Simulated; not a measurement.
**Run report: C8H (charge +1), single-point calculation**

C8H (defect cell, 9 atoms in the cell, total charge +1), computed with DFT LDA+D3(BJ), scalar-relativistic, plane waves, PAW, PAW set soft_1, no spin polarisation.

The structure derives from an entry of the Crystallography Open Database. Figures and captions count atoms from 1; the log counts them from 0 in places.

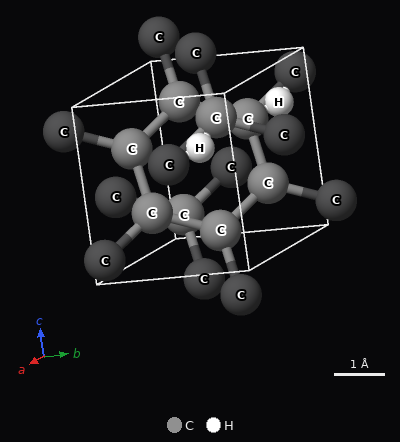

Fig. 1: The input geometry (ball-and-stick view of the cell of the calculation, seen slightly off an axis; neighbours outside the cell are drawn fainter). Near neighbours in the crystal (not all of them lie inside the picture): C has 3 C at 1.41 Å; C has 3 C at 1.41 Å and 1 H at 0.73 Å; H has 2 C at 0.73 Å.

## Input
```yaml
crystal:
  lattice:
    - [-2.4450664471, -1.4116597714, 3.0812418551]
    - [2.4450664471, -1.4116597714, 3.0812418551]
    - [0.0, 2.8233195428, 3.0812418551]
  atoms:
    - { symbol: C, position: [0.1665065025, 0.1665065025, 0.1665065025] }
    - { symbol: C, position: [0.6665065025, 0.6665065025, 0.1665065025] }
    - { symbol: C, position: [0.6665065025, 0.1665065025, 0.6665065025] }
    - { symbol: C, position: [0.1665065025, 0.6665065025, 0.6665065025] }
    - { symbol: C, position: [0.8334934975, 0.8334934975, 0.8334934975] }
    - { symbol: C, position: [0.3334934975, 0.3334934975, 0.8334934975] }
    - { symbol: C, position: [0.3334934975, 0.8334934975, 0.3334934975] }
    - { symbol: C, position: [0.8334934975, 0.3334934975, 0.3334934975] }
    - { symbol: H, position: [1.0001601642, 0.7918268309, 0.7084934975] }
total_charge: 1
basis:
  ecutwfc: 420
kpoints:
  mp_grid: { grid: [6, 6, 6] }
hamiltonian:
  xc: lda
  pseudopotentials: { kind: paw, paw: { folder: soft_1 } }
  dispersion: d3bj
scf:
  occupations: { method: gaussian, width: 0.05 }
output:
  forces: true
  stress: true
  eigenvalues: true
  write_density: true
  write_potential: true
  elf: true
  volumetric_format: npy
```

Machine: 4 threads of Arm Neoverse N1, 98 GiB of memory available, shared host.

Command:
```bash
dft run input.yaml --threads 4 --pin off --max-ram 8192MiB --backend cpu --events-out ev --progress --plain --runs-dir out
```

## Log
```
Warning: [file] the record states the generating functional pbe (its physics header spells it `PBE`), which answers neither for hamiltonian.xc's functional nor for the lda family's — results may be inconsistent (PPs are generated against a specific XC)
Warning: [file] the record states the generating functional pbe (its physics header spells it `PBE`), which answers neither for hamiltonian.xc's functional nor for the lda family's — results may be inconsistent (PPs are generated against a specific XC)
Warning: the engine holds no damping parameters fitted to this dispersion correction and functional, so the run takes those fitted to pbe (hamiltonian.dispersion, under Limitations)
Engine: dft, aarch64-unknown-linux-gnu
Pseudopotentials: kind: paw
Pseudopotential: C, paw, valence charge 4, recommended cutoff 420 eV (normal), [file]
Pseudopotential: H, paw, valence charge 1, recommended cutoff 420 eV (normal), [file]
Functional definition: SPW92
  exchange = slater_x
  correlation = pw_c
Crystal: 9 atoms, lattice volume = 63.811 Å³
Basis set: ecut = 420 eV, 1241 PW (Γ)
Bands: 25, of which v1, the nominal top of the filled ones, is band 16 counted from 1 (15 counted from 0)
Symmetry: 1 space group operations
Space group: P1 (ITA 1), of the structure as read, at distance tolerance 4.0e-5 Å
k-points: 112 of 216 (time reversal used)
Non-local potential: C, projectors of the file, l = 0: 2, l = 1: 2, l = 2: 1
Non-local potential: H, projectors of the file, l = 0: 2, l = 1: 1
PAW form: soft (Blöchl's): semilocal exchange-correlation on the pseudo side does not see the compensation charge
PAW frozen core: C, regenerated for the run's functional, and the local potential with it (the file was generated under x = pbe(κ = 0.804, μ = 0.2195149727645171), c = pbe(β = 0.06672455060314922))
PAW one-centre angular grid: C, 110 points (default); XC on 64 Gauss nodes
PAW one-centre angular grid: H, 110 points (default); XC on 64 Gauss nodes
Initial density: superposition of atomic densities (chi_scale 0.1, normalization cell, long waves kept (reshape's long-wave potential 0.03 eV rms))
Initial wavefunctions: pseudopotential atomic-orbital guess
Functional: x = slater, c = lda
SCF iter   1: F=—  HF=-1962.189070 eV  |F-HF|=—  |Δ(HF+E_count)|=         —  Δρ=1.82e-1  dr2=1.72e1  ethr=3.10e-3  ⟨swp⟩=5.1  Hψ=13585  notcnv=0  defer=16
preconditioner: auto → none  [insulator: Δε(μ)=0.633 eV  Ē_g=16.210 eV  σ=0.050 eV  W_gap=1.00  n_scr=14 (ndim 8)  ℏωp=25.5 eV  f_vac=0.000  D(μ)=0.00/eV (n_scr^D=0)  ε∞_Penn≈3.5]
SCF iter   2: F=—  HF=-1955.179243 eV  |F-HF|=—  |Δ(HF+E_count)|=    7.01e0  Δρ=6.90e-2  dr2=2.03e0  ethr=3.10e-3  ⟨swp⟩=3.0  Hψ=6779  notcnv=0  defer=362
SCF iter   3: F=—  HF=-1954.317391 eV  |F-HF|=—  |Δ(HF+E_count)|=   8.62e-1  Δρ=7.72e-3  dr2=1.38e-2  ethr=3.10e-3  ⟨swp⟩=2.7  Hψ=6319  notcnv=0  defer=371
SCF iter   4: F=—  HF=-1954.314389 eV  |F-HF|=—  |Δ(HF+E_count)|=   3.00e-3  Δρ=1.05e-3  dr2=6.93e-4  ethr=4.31e-5  ⟨swp⟩=2.0  Hψ=4879  notcnv=0  defer=371
SCF iter   5: F=—  HF=-1954.314129 eV  |F-HF|=—  |Δ(HF+E_count)|=   2.60e-4  Δρ=1.70e-4  dr2=1.54e-5  ethr=2.17e-6  ⟨swp⟩=2.2  Hψ=3894  notcnv=0  defer=371
SCF iter   6: F=—  HF=-1954.314126 eV  |F-HF|=—  |Δ(HF+E_count)|=   2.96e-6  Δρ=5.08e-5  dr2=1.14e-6  ethr=4.80e-8  ⟨swp⟩=2.0  Hψ=4548  notcnv=0  defer=371
SCF iter   7: F=-1954.314125 eV  HF=-1954.314125 eV  |F-HF|=2.10e-8  |Δ(HF+E_count)|=   4.57e-7  Δρ=1.05e-5  dr2=3.70e-8  ethr=3.13e-10  ⟨swp⟩=18.1  Hψ=25276  notcnv=0
SCF 1 converged in 7 iterations: F = -1954.314125 eV  dr2 = 3.70e-8
  greatest PAW one-centre occupation: 0.722 electrons in one spin orbital (limit 2), on the H atom at site 8 (counted from 0), in its partial waves of l = 0
SCF converged after 7 iterations
Free energy (F): -1954.314125 eV
Harris-Foulkes:  -1954.314125 eV  (|F-HF|=2.10e-8)
Internal energy: -1954.314125 eV  (E = F + TS)
E sigma→0 (E₀):  -1954.314125 eV
Fermi energy:    7.782846 eV
--- Per-component energies (eV) ---
  E_band       = -66.338068
  E_kinetic    = 729.662492
  E_local      = -1102.001499  (includes V_loc(G=0)·N_el)
  E_nonlocal   = 201.090577
  E_hartree    = 321.477966
  E_xc         = -375.208458
  E_vxc        = -464.192989  (∫ρ·V_xc dr)
  E_paw        = -744.651236  (= ΣΔE_a)
  E_vpaw       = -73.854506  (= ΣTr[D̂ρ^β])
  E_aug_tail   = -0.002596  (compensation charges beyond the density's cutoff)
  E_ewald      = -983.759474
  E_disp       = -1.424557  (pairwise vdW)
  E_core_change = 0.502660  (= ΣΔE_core)
  E_smearing   = -0.000000  (= −TS)
  E_closure    = 0.000000  (closes the sum)
  E_deformation_potential = 15.823565  (in the stress; not in F)
  Σ components = -1954.314125   (vs F -1954.314125, Δ=0.00e0)
--- Forces (eV/Å), atoms counted from 1 ---
  atom   1  C      0.01871932    -0.03969946     0.00687554
  atom   2  C     -0.85895233     0.58364856    -0.01358957
  atom   3  C      0.72864600    -0.68816272    -0.00915585
  atom   4  C    -36.72989811    -9.66140153    -0.16195666
  atom   5  C     26.73318003    26.97961087    -0.00244568
  atom   6  C     -0.07600966     1.03555599     0.01666043
  atom   7  C      0.23148012    -0.97508528     0.00740090
  atom   8  C      0.02519236    -0.03599950    -0.00639672
  atom   9  H      9.92765606   -17.19849165     0.16260692
  max |Σ_I F_I| component: 2.47e-5 eV/Å
--- Stress (GPa, compression-positive) ---
      102.725566      46.130700       0.222772
       46.130700      49.460291       0.043457
        0.222770       0.043456       6.028361
  P = ⅓ Tr σ = 52.7381 GPa (527.381 kbar)
--- Band table (eV; the first three rows and the last of 112) ---
  k-point 0: bands = ["-16.9062", "-10.3177", "-6.2465", "-5.9734", "-5.7954", "-5.3978", "-5.1310", "-0.6372", "1.0544", "1.2313", "1.3601", "4.1623", "4.4260", "4.7201", "4.9773", "5.2471", "8.9301", "9.0488", "9.2362", "12.9369", "14.0703", "14.2358", "15.1705", "16.1636", "16.2787"]
  k-point 1: bands = ["-16.8880", "-10.2843", "-7.1151", "-6.5762", "-5.6347", "-4.7194", "-3.7487", "-0.7727", "0.6271", "1.1037", "1.4146", "3.7641", "4.0116", "4.2217", "4.7258", "4.8718", "9.3527", "9.6446", "10.2139", "13.2711", "14.2105", "14.8242", "15.9287", "16.3187", "16.9364"]
  k-point 2: bands = ["-16.8506", "-10.1714", "-8.1569", "-6.9614", "-5.1597", "-3.6167", "-1.8886", "-1.2369", "-0.3571", "1.0718", "1.5731", "2.4330", "3.2733", "3.4355", "4.3096", "4.3626", "10.3535", "10.6683", "12.2950", "14.0176", "14.6888", "16.2306", "16.6542", "17.0165", "17.8032"]
  k-point 111: bands = ["-16.8309", "-9.9196", "-6.4522", "-6.1852", "-5.9515", "-5.5786", "-5.2928", "-1.2948", "-0.6441", "1.1599", "1.3402", "4.1561", "4.6830", "5.2726", "6.0561", "6.3557", "9.8412", "9.9002", "10.2147", "14.2746", "14.6504", "15.8278", "16.3850", "16.4215", "19.3786"]
```

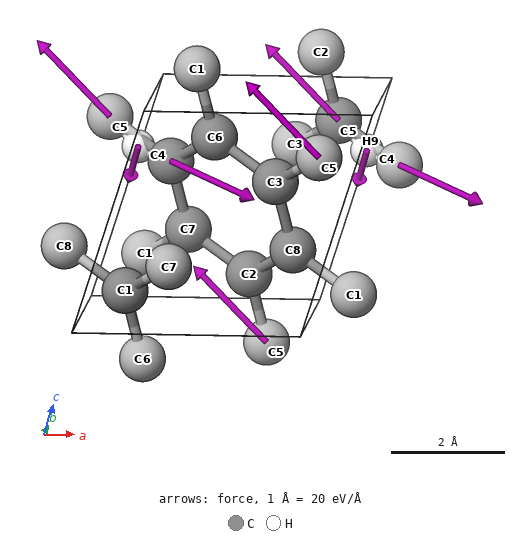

Fig. 2: Forces on the atoms as pink arrows (ball-and-stick view of the cell of the calculation, seen at an oblique angle; neighbours outside the cell are drawn fainter; atoms are numbered from 1 in the order of the input); the smallest are left out. The largest act on C4, C5 (37.98 eV/Å); H9 (19.86 eV/Å). The geometry is not a stationary point of this energy.

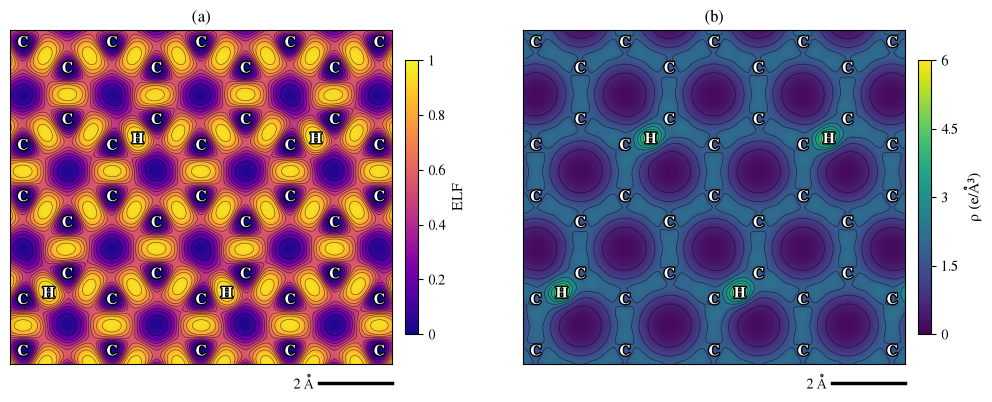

Fig. 3: (a) electron localisation function; (b) valence electron density on the (111) plane of the calculation cell. The section cuts through C and H sites. C–H (0.73 Å): ρ is about 2.9 e/Å³ halfway; the ELF climbs to about 0.95 towards the hydrogen. Away from the nuclei the density in this plane falls to 0.15 e/Å³ at its lowest. Core electrons are frozen (PAW), so the fields are smoothed inside the atomic spheres.

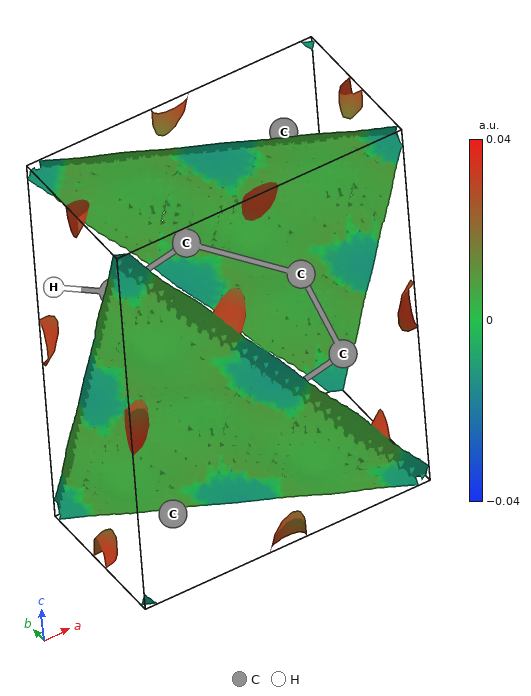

Fig. 4: Non-covalent interaction (NCI) plot: the surface where the reduced density gradient is 0.5, for densities under 0.05 a.u., coloured by sign(λ₂)ρ; seen slightly off an axis. The outline is the calculation cell. Sheets between layers or molecules: weak, van der Waals-like contact (green) Between C on one side and C on the other: a weak, van der Waals-like contact (green)

## Summary

| quantity | value |
| --- | --- |
| outcome | converged |
| electrons treated | 32 |
| free energy | −1954.3141 eV |
| Fermi energy | 7.783 eV |
| gap on the k-point mesh | 0.76 eV |
| pressure | 52.74 GPa |
| largest force (length of the vector) | 37.981 eV/Å |
| wall time | 13 s (CPU time 48 s) |
| peak memory | 0.4 GiB |

## Remarks

Notes on the run: the PAW datasets were made with another functional; the dispersion correction has no parameters fitted for this combination and takes those fitted for PBE.
